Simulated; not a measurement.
# Structure of As₂Te₃

Kalgoorlieite (As₂Te₃) in the monoclinic space group C2/m, with a = 14.142 Å, b = 4.026 Å, c = 9.741 Å and β = 96.1°. This is the relaxed structure, by PBEsol.

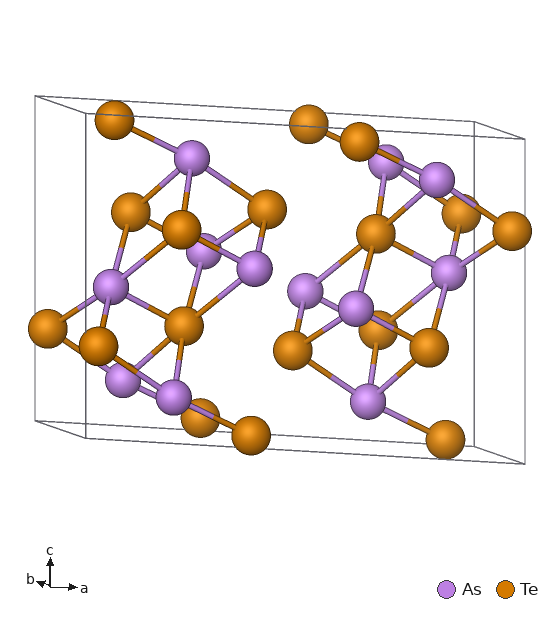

The frame is the conventional cell.

Of the 8 As atoms in the cell, 4 have five Te neighbours, three at 2.67–2.76 Å and two at 3.13 Å, at the corners of a distorted square pyramid. The other 4 have six Te neighbours, three at 2.78–2.81 Å and three at 2.92–2.94 Å, at the corners of an octahedron. Of the 12 Te atoms in the cell, 8 have three As neighbours, 2.76–2.92 Å away. The other 4 have five As neighbours, one at 2.67 Å and four at 2.94–3.13 Å, at the corners of a distorted square pyramid. The bonds drawn link the atoms into layers; none run from one layer to the next.

The conventional cell holds 4 formula units in 551.4 Å³, which makes a density of 6.42 g/cm³. The relaxed cell's volume is 2.7 % smaller than the measured one.

Cost of the run (cell relaxation, PBEsol, Te3As2, 10 atoms, k-mesh 9×9×4, cutoff 420 eV): 3 min of wall time on 8 threads of Arm Neoverse V2, shared host.
